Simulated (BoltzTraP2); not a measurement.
# KLuS₂: the thermopower peaks and the band gap

KLuS₂, trigonal, space group R3̄m (No. 166), with a = 3.949 Å and c = 21.871 Å. Bands from the unnamed code with PBEsol, interpolated and summed by BoltzTraP2 with a constant relaxation time.

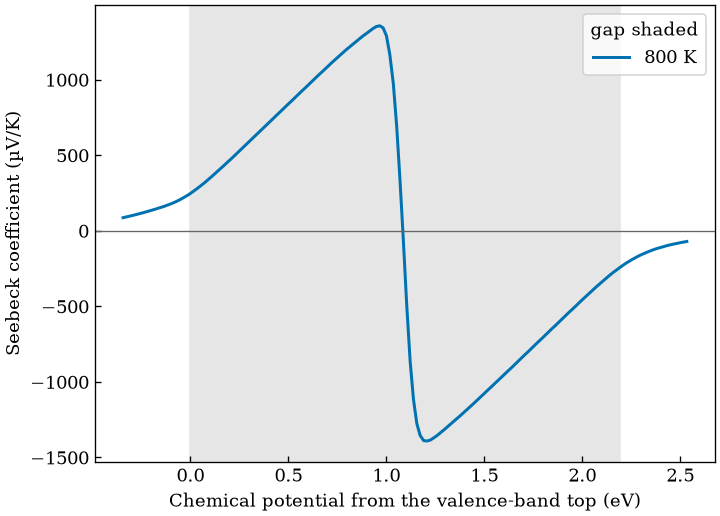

At 800 K S reaches 1356 µV/K on the hole side of the gap and −1392 µV/K on the electron side. It passes through zero at 1.08 eV, where the parts of holes and electrons cancel, close to the middle of the gap. The rule of Goldsmid and Sharp, E_g ≈ 2e|S|T at the largest |S|, gives 2.23 eV; the gap of these bands is 2.19 eV. PBEsol tends to make gaps too small, and the peaks with them.

Unless a measurement is named, the values are calculated.

Measured cost of this study's runs, whether or not they are used above (PBEsol, KLuS2, 4 atoms), all on 2 threads of Intel Xeon Platinum 8488C (Sapphire Rapids), shared host:

| program | run | k-mesh | cutoff | dense mesh | wall time |
| --- | --- | --- | --- | --- | --- |
| unnamed code | relaxation of atoms | 9×9×9 | 420 eV | – | 21 s |
| unnamed code | SCF, dense-mesh levels and bands, from a saved state | 9×9×9 | 420 eV | 18×18×18 | 26 s |
| BoltzTraP2 | BoltzTraP2 interpolation and integration | – | – | 18×18×18 | 12 s |
